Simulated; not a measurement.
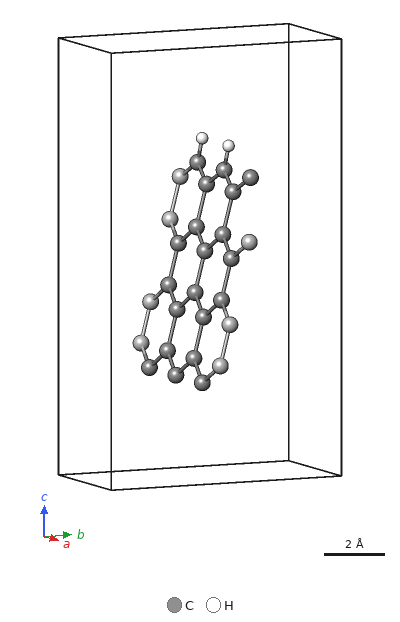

Fig. 1: The starting structure (ball-and-stick view of the 2 repeat of the cell, with the vacuum cut short, seen slightly off an axis; neighbours outside the cell are drawn fainter). An atom can appear more than once, as a periodic image.

C₈H: geometry relaxation (part 1 of 3)

- system: C₈H (slab, 9 atoms in the cell)
- method: DFT PBEsol, scalar-relativistic, plane waves, PAW, no spin polarisation

The structure derives from a Materials Project entry. The input holds or restrains some coordinates. Forces given for the steps count only the free coordinates. It belongs to a series of runs on one base structure; here: H put at a bridge C-C site.

**The input**
```yaml
crystal:
  lattice:
    - [2.4588140226, 0.0, 0.0]
    - [-1.2294070113, 8.7848638378, 0.0]
    - [0.0, 0.0, 25.8863084286]
  atoms:
    - { symbol: C, position: [0.039169795, 0.0783395899, 0.3283589092] }
    - { symbol: C, position: [0.5489622436, 0.0979244873, 0.3549610354] }
    - { symbol: C, position: [0.5685471411, 0.1370942823, 0.4081652878] }
    - { symbol: C, position: [0.0783395899, 0.1566791797, 0.4347674139] }
    - { symbol: C, position: [0.0983391784, 0.1966795992, 0.4884477305] }
    - { symbol: C, position: [0.608095928, 0.2161930128, 0.5144630883] }
    - { symbol: C, position: [0.6288531669, 0.2577115765, 0.5695621447] }
    - { symbol: C, position: [0.1376153453, 0.2752363902, 0.5927073673] }
    - { symbol: H, position: [0.3832342561, 0.2664739834, 0.6267021721] }
basis:
  ecutwfc: 420
kpoints:
  mp_grid: { grid: [12, 4, 1] }
hamiltonian:
  xc: pbesol
scf:
  occupations: { method: gaussian, width: 0.1 }
output:
  forces: true
  eigenvalues: true
  write_density: true
  write_potential: true
  elf: true
  volumetric_format: npy
relax:
  adjacent_minimum: "off"
  f_tol: 0.03
  max_steps: 70
  constraints: [{ sites: [0, 1, 2, 3] }]
efield:
  axis: 3
  dipole_correction: true
  ramp_width: 0.04
```

Launched with:
```bash
dft run input.yaml --threads 2 --pin off --max-ram 5120MiB --backend cpu --events-out ev --progress --plain --runs-dir out
```

**What the program printed**
```
Engine: dft, x86_64-unknown-linux-gnu
Pseudopotentials: kind: paw
Pseudopotential: C, paw, valence charge 4, recommended cutoff 420 eV (normal), C.paw
Pseudopotential: H, paw, valence charge 1, recommended cutoff 420 eV (normal), H.paw
Functional definition: PBEsol
  exchange = pbesol_x
  correlation = pbesol_c
Crystal: 9 atoms, lattice volume = 559.153 Å³
Basis set: ecut = 420 eV, 10839 PW (Γ), exchange–correlation on 36×120×360 points (8 copies of the dense FFT grid, shifted against one another)
Bands: 26, of which v1, the nominal top of the filled ones, is band 17 counted from 1 (16 counted from 0)
Symmetry: 1 space group operations
Space group: P1 (ITA 1), of the structure as read, at distance tolerance 8.2e-5 Å
k-points: 26 of 48 (time reversal used)
Non-local potential: C, projectors of the file, l = 0: 2, l = 1: 2, l = 2: 1
Non-local potential: H, projectors of the file, l = 0: 2, l = 1: 1
PAW form: soft (Blöchl's): semilocal exchange-correlation on the pseudo side does not see the compensation charge
PAW frozen core: C, regenerated for the run's functional, and the local potential with it (the file was generated under x = pbe(κ = 0.804, μ = 0.2195149727645171), c = pbe(β = 0.06672455060314922))
PAW one-centre angular grid: C, 110 points (default); XC on 64 Gauss nodes
PAW one-centre angular grid: H, 110 points (default); XC on 64 Gauss nodes
Initial density: superposition of atomic densities (neutral atoms: chi_scale 0, normalization atom), corrected by the library's trained network
Initial wavefunctions: pseudopotential atomic-orbital guess
Functional: x = pbesol(κ = 0.804, μ = 0.12345679012345678), c = pbesol(β = 0.046)
SCF iter   1: F=—  HF=-1984.047535 eV  |F-HF|=—  |Δ(HF+E_count)|=         —  Δρ=1.09e-2  dr2=2.04e0  ethr=1.77e-3  p=0.187 e·Å  D=6.06e-2 V/Å  ΔV_dip=-1.57 eV  dr2_dipole=4.72e-1  V_vac-E_F(+/−)=4.96/6.53 eV  ⟨swp⟩=10.7  Hψ=4670  notcnv=0  defer=22
efield: sawtooth ramp at fractional position 0.9575 (placed from the atoms, in the widest stretch of the axis that holds none; the zero of the levels goes with the place), width 0.0400; the density the first Hamiltonian is built on has a dipole p = 0.187 e·Å; the dipole correction subtracts the counter field D = 6.06e-2 V/Å, which shifts the + side's vacuum level by -1.57 eV against the − side's; the planar-averaged density in the ramp window peaks in size at 9.1e-6 e/Å³
preconditioner: auto → LDOS  [metal: Δε(μ)=0.075 eV  Ē_g=13.539 eV  σ=0.100 eV  W_gap=0.40  n_scr=54 (ndim 8)  ℏωp=9.0 eV  f_vac=0.789  D(μ)=4.20/eV (n_scr^D=22)  β→1.0]
SCF iter   2: F=—  HF=-1984.578181 eV  |F-HF|=—  |Δ(HF+E_count)|=   5.31e-1  Δρ=1.25e-2  dr2=4.84e0  ethr=1.77e-3  p=0.412 e·Å  D=1.33e-1 V/Å  ΔV_dip=-3.46 eV  dr2_dipole=1.15e0  V_vac-E_F(+/−)=2.91/6.37 eV  ⟨swp⟩=3.6  Hψ=1483  notcnv=0  defer=98  recentre
SCF iter   3: F=—  HF=-1983.994089 eV  |F-HF|=—  |Δ(HF+E_count)|=   5.84e-1  Δρ=9.11e-3  dr2=1.79e0  ethr=1.77e-3  p=0.180 e·Å  D=5.83e-2 V/Å  ΔV_dip=-1.51 eV  dr2_dipole=4.47e-1  V_vac-E_F(+/−)=4.83/6.34 eV  ⟨swp⟩=3.3  Hψ=1427  notcnv=0  defer=99
SCF iter   4: F=—  HF=-1983.912716 eV  |F-HF|=—  |Δ(HF+E_count)|=   8.14e-2  Δρ=6.41e-3  dr2=1.43e0  ethr=1.77e-3  p=0.248 e·Å  D=8.04e-2 V/Å  ΔV_dip=-2.08 eV  dr2_dipole=3.97e-1  V_vac-E_F(+/−)=4.16/6.24 eV  ⟨swp⟩=2.3  Hψ=998  notcnv=0  defer=97
SCF iter   5: F=—  HF=-1983.876198 eV  |F-HF|=—  |Δ(HF+E_count)|=   3.65e-2  Δρ=3.20e-3  dr2=1.28e-1  ethr=1.77e-3  p=0.211 e·Å  D=6.82e-2 V/Å  ΔV_dip=-1.77 eV  dr2_dipole=1.17e-2  V_vac-E_F(+/−)=4.37/6.14 eV  ⟨swp⟩=1.3  Hψ=584  notcnv=0  defer=97
SCF iter   6: F=—  HF=-1983.900330 eV  |F-HF|=—  |Δ(HF+E_count)|=   2.41e-2  Δρ=6.70e-3  dr2=1.27e0  ethr=3.88e-4  p=0.175 e·Å  D=5.66e-2 V/Å  ΔV_dip=-1.47 eV  dr2_dipole=3.55e-1  V_vac-E_F(+/−)=4.55/6.02 eV  ⟨swp⟩=1.7  Hψ=821  notcnv=0  defer=100  recentre
SCF iter   7: F=—  HF=-1983.884329 eV  |F-HF|=—  |Δ(HF+E_count)|=   1.60e-2  Δρ=5.00e-3  dr2=7.83e-1  ethr=3.88e-4  p=0.179 e·Å  D=5.80e-2 V/Å  ΔV_dip=-1.50 eV  dr2_dipole=2.17e-1  V_vac-E_F(+/−)=4.46/5.96 eV  ⟨swp⟩=1.7  Hψ=753  notcnv=0  defer=97
SCF iter   8: F=—  HF=-1983.871438 eV  |F-HF|=—  |Δ(HF+E_count)|=   1.29e-2  Δρ=2.32e-3  dr2=1.75e-1  ethr=3.88e-4  p=0.185 e·Å  D=5.97e-2 V/Å  ΔV_dip=-1.55 eV  dr2_dipole=4.42e-2  V_vac-E_F(+/−)=4.38/5.92 eV  ⟨swp⟩=1.0  Hψ=579  notcnv=0  defer=97
SCF iter   9: F=—  HF=-1983.892175 eV  |F-HF|=—  |Δ(HF+E_count)|=   2.07e-2  Δρ=5.90e-3  dr2=1.19e0  ethr=3.88e-4  p=0.164 e·Å  D=5.31e-2 V/Å  ΔV_dip=-1.37 eV  dr2_dipole=3.48e-1  V_vac-E_F(+/−)=4.50/5.88 eV  ⟨swp⟩=1.4  Hψ=599  notcnv=0  defer=97  recentre
SCF iter  10: F=—  HF=-1983.865383 eV  |F-HF|=—  |Δ(HF+E_count)|=   2.68e-2  Δρ=5.89e-4  dr2=5.71e-3  ethr=3.88e-4  p=0.192 e·Å  D=6.20e-2 V/Å  ΔV_dip=-1.60 eV  dr2_dipole=5.42e-4  V_vac-E_F(+/−)=4.33/5.94 eV  ⟨swp⟩=1.1  Hψ=764  notcnv=0  defer=96
SCF iter  11: F=—  HF=-1983.864954 eV  |F-HF|=—  |Δ(HF+E_count)|=   4.30e-4  Δρ=3.45e-4  dr2=3.93e-3  ethr=1.73e-5  p=0.192 e·Å  D=6.21e-2 V/Å  ΔV_dip=-1.61 eV  dr2_dipole=1.32e-3  V_vac-E_F(+/−)=4.35/5.96 eV  ⟨swp⟩=2.5  Hψ=973  notcnv=0  defer=101
SCF iter  12: F=—  HF=-1983.864936 eV  |F-HF|=—  |Δ(HF+E_count)|=   1.75e-5  Δρ=2.33e-4  dr2=1.31e-3  ethr=1.19e-5  p=0.195 e·Å  D=6.30e-2 V/Å  ΔV_dip=-1.63 eV  dr2_dipole=4.12e-4  V_vac-E_F(+/−)=4.35/5.98 eV  ⟨swp⟩=1.0  Hψ=607  notcnv=0  defer=101
SCF iter  13: F=—  HF=-1983.864901 eV  |F-HF|=—  |Δ(HF+E_count)|=   3.58e-5  Δρ=1.11e-4  dr2=3.28e-4  ethr=3.97e-6  p=0.198 e·Å  D=6.40e-2 V/Å  ΔV_dip=-1.66 eV  dr2_dipole=1.02e-4  V_vac-E_F(+/−)=4.35/6.00 eV  ⟨swp⟩=1.0  Hψ=586  notcnv=0  defer=101
SCF iter  14: F=-1983.864900 eV  HF=-1983.864901 eV  |F-HF|=1.09e-6  |Δ(HF+E_count)|=   4.46e-7  Δρ=2.00e-5  dr2=3.33e-6  ethr=6.82e-8  p=0.199 e·Å  D=6.45e-2 V/Å  ΔV_dip=-1.67 eV  dr2_dipole=2.99e-7  V_vac-E_F(+/−)=4.34/6.01 eV  ⟨swp⟩=26.4  Hψ=7877  notcnv=0
SCF 1 converged in 14 iterations: F = -1983.864900 eV  dr2 = 3.33e-6
  greatest PAW one-centre occupation: 0.698 electrons in one spin orbital (limit 2), on the C atom at site 0 (counted from 0), in its partial waves of l = 0
relax step   1: F+E_penalty+E_count = -1983.86489994 eV  Δ(F+E_penalty+E_count) = +0.000e0 eV  max|allowed force component| = 4.558e0 eV/Å  Δτ_max = 0.0000 Å  (14 SCF iters, dr2 threshold 2.25e-5 eV, accepted)
Initial density: handed on by an earlier stage of this run
Initial wavefunctions: those handed on with the density
SCF iter   1: F=—  HF=-1984.683845 eV  |F-HF|=—  |Δ(HF+E_count)|=         —  Δρ=7.90e-3  dr2=1.24e0  ethr=3.10e-3  p=0.199 e·Å  D=6.45e-2 V/Å  ΔV_dip=-1.67 eV  dr2_dipole=3.21e-1  V_vac-E_F(+/−)=4.30/5.97 eV  ⟨swp⟩=3.7  Hψ=2175  notcnv=0  defer=48
efield: sawtooth ramp at fractional position 0.9575 (handed on by an earlier solve), width 0.0400; the density the first Hamiltonian is built on has a dipole p = 0.199 e·Å; the dipole correction subtracts the counter field D = 6.45e-2 V/Å, which shifts the + side's vacuum level by -1.67 eV against the − side's; the planar-averaged density in the ramp window peaks in size at 1.3e-7 e/Å³
preconditioner: auto → LDOS  [metal: Δε(μ)=0.000 eV  Ē_g=13.466 eV  σ=0.100 eV  W_gap=0.00  n_scr=54 (ndim 8)  ℏωp=9.0 eV  f_vac=0.799  D(μ)=5.63/eV (n_scr^D=28)  β→1.0]
SCF iter   2: F=—  HF=-1984.694940 eV  |F-HF|=—  |Δ(HF+E_count)|=   1.11e-2  Δρ=8.24e-3  dr2=2.13e0  ethr=3.10e-3  p=0.249 e·Å  D=8.05e-2 V/Å  ΔV_dip=-2.08 eV  dr2_dipole=5.64e-1  V_vac-E_F(+/−)=3.99/6.07 eV  ⟨swp⟩=2.0  Hψ=970  notcnv=0  defer=98
SCF iter   3: F=—  HF=-1984.659027 eV  |F-HF|=—  |Δ(HF+E_count)|=   3.59e-2  Δρ=4.29e-3  dr2=6.62e-1  ethr=3.10e-3  p=0.209 e·Å  D=6.76e-2 V/Å  ΔV_dip=-1.75 eV  dr2_dipole=1.88e-1  V_vac-E_F(+/−)=4.24/5.99 eV  ⟨swp⟩=1.7  Hψ=718  notcnv=0  defer=99
SCF iter   4: F=—  HF=-1984.643567 eV  |F-HF|=—  |Δ(HF+E_count)|=   1.55e-2  Δρ=8.10e-4  dr2=1.84e-2  ethr=2.01e-3  p=0.225 e·Å  D=7.30e-2 V/Å  ΔV_dip=-1.89 eV  dr2_dipole=3.99e-3  V_vac-E_F(+/−)=4.12/6.01 eV  ⟨swp⟩=1.0  Hψ=754  notcnv=0  defer=98
SCF iter   5: F=—  HF=-1984.642442 eV  |F-HF|=—  |Δ(HF+E_count)|=   1.12e-3  Δρ=4.99e-4  dr2=2.11e-3  ethr=5.57e-5  p=0.230 e·Å  D=7.44e-2 V/Å  ΔV_dip=-1.92 eV  dr2_dipole=2.85e-4  V_vac-E_F(+/−)=4.09/6.01 eV  ⟨swp⟩=2.0  Hψ=739  notcnv=0  defer=101
SCF iter   6: F=—  HF=-1984.642210 eV  |F-HF|=—  |Δ(HF+E_count)|=   2.32e-4  Δρ=1.28e-4  dr2=1.17e-4  ethr=6.38e-6  p=0.231 e·Å  D=7.46e-2 V/Å  ΔV_dip=-1.93 eV  dr2_dipole=8.56e-6  V_vac-E_F(+/−)=4.08/6.01 eV  ⟨swp⟩=2.0  Hψ=880  notcnv=0  defer=101
SCF iter   7: F=-1984.642247 eV  HF=-1984.642259 eV  |F-HF|=1.24e-5  |Δ(HF+E_count)|=   4.92e-5  Δρ=4.23e-5  dr2=3.31e-5  ethr=3.03e-7  p=0.231 e·Å  D=7.46e-2 V/Å  ΔV_dip=-1.93 eV  dr2_dipole=7.85e-6  V_vac-E_F(+/−)=4.08/6.01 eV  ⟨swp⟩=22.3  Hψ=7330  notcnv=0
SCF 2 converged in 7 iterations: F = -1984.642247 eV  dr2 = 3.31e-5
relax step   2: F+E_penalty+E_count = -1984.64224651 eV  Δ(F+E_penalty+E_count) = -7.773e-1 eV  max|allowed force component| = 2.376e0 eV/Å  Δτ_max = 0.1947 Å  (7 SCF iters, dr2 threshold 1.00e-4 eV, accepted)
iter 1 solved again at ethr=2.39e-3 eV; its pass at ethr=3.10e-3 eV (dr2=7.89e-1 eV) is discarded
SCF iter   1: F=—  HF=-1985.168451 eV  |F-HF|=—  |Δ(HF+E_count)|=         —  Δρ=6.93e-3  dr2=7.89e-1  ethr=2.39e-3  p=0.231 e·Å  D=7.46e-2 V/Å  ΔV_dip=-1.93 eV  dr2_dipole=2.10e-1  V_vac-E_F(+/−)=4.05/5.98 eV  ⟨swp⟩=1.0  Hψ=3091  notcnv=0  defer=78
efield: sawtooth ramp at fractional position 0.9575 (handed on by an earlier solve), width 0.0400; the density the first Hamiltonian is built on has a dipole p = 0.231 e·Å; the dipole correction subtracts the counter field D = 7.46e-2 V/Å, which shifts the + side's vacuum level by -1.93 eV against the − side's; the planar-averaged density in the ramp window peaks in size at 6.4e-7 e/Å³
preconditioner: auto → LDOS  [metal: Δε(μ)=0.099 eV  Ē_g=13.436 eV  σ=0.100 eV  W_gap=0.45  n_scr=54 (ndim 8)  ℏωp=9.0 eV  f_vac=0.799  D(μ)=6.46/eV (n_scr^D=34)  β→1.0]
SCF iter   2: F=—  HF=-1985.137639 eV  |F-HF|=—  |Δ(HF+E_count)|=   3.08e-2  Δρ=2.59e-3  dr2=1.53e-1  ethr=2.39e-3  p=0.258 e·Å  D=8.35e-2 V/Å  ΔV_dip=-2.16 eV  dr2_dipole=3.93e-2  V_vac-E_F(+/−)=3.86/6.03 eV  ⟨swp⟩=2.0  Hψ=687  notcnv=0  defer=79
SCF iter   3: F=—  HF=-1985.148413 eV  |F-HF|=—  |Δ(HF+E_count)|=   1.08e-2  Δρ=9.13e-4  dr2=5.84e-3  ethr=4.64e-4  p=0.255 e·Å  D=8.25e-2 V/Å  ΔV_dip=-2.14 eV  dr2_dipole=5.03e-4  V_vac-E_F(+/−)=3.88/6.01 eV  ⟨swp⟩=2.2  Hψ=708  notcnv=0  defer=99
SCF iter   4: F=—  HF=-1985.147279 eV  |F-HF|=—  |Δ(HF+E_count)|=   1.13e-3  Δρ=3.72e-4  dr2=1.38e-3  ethr=1.77e-5  p=0.255 e·Å  D=8.25e-2 V/Å  ΔV_dip=-2.13 eV  dr2_dipole=1.84e-4  V_vac-E_F(+/−)=3.88/6.01 eV  ⟨swp⟩=2.0  Hψ=1113  notcnv=0  defer=103
SCF iter   5: F=—  HF=-1985.147428 eV  |F-HF|=—  |Δ(HF+E_count)|=   1.49e-4  Δρ=1.98e-4  dr2=4.02e-4  ethr=4.20e-6  p=0.255 e·Å  D=8.25e-2 V/Å  ΔV_dip=-2.14 eV  dr2_dipole=3.67e-5  V_vac-E_F(+/−)=3.87/6.01 eV  ⟨swp⟩=1.2  Hψ=600  notcnv=0  defer=103
SCF iter   6: F=—  HF=-1985.147505 eV  |F-HF|=—  |Δ(HF+E_count)|=   7.69e-5  Δρ=9.55e-5  dr2=1.16e-4  ethr=1.22e-6  p=0.255 e·Å  D=8.25e-2 V/Å  ΔV_dip=-2.14 eV  dr2_dipole=2.02e-5  V_vac-E_F(+/−)=3.88/6.01 eV  ⟨swp⟩=2.0  Hψ=783  notcnv=0  defer=103
SCF iter   7: F=-1985.147507 eV  HF=-1985.147508 eV  |F-HF|=7.70e-7  |Δ(HF+E_count)|=   2.87e-6  Δρ=2.62e-5  dr2=3.50e-6  ethr=3.03e-7  p=0.255 e·Å  D=8.25e-2 V/Å  ΔV_dip=-2.13 eV  dr2_dipole=9.35e-10  V_vac-E_F(+/−)=3.88/6.01 eV  ⟨swp⟩=23.0  Hψ=7292  notcnv=0
SCF 3 converged in 7 iterations: F = -1985.147507 eV  dr2 = 3.50e-6
```

Cost: the PBEsol relaxation behind this (9 atoms in its input) took 68 s of wall time on 2 threads of Intel Xeon 6975P-C (Granite Rapids), with a peak memory of 0.86 GiB. The host was shared with other jobs. The program was a development build.
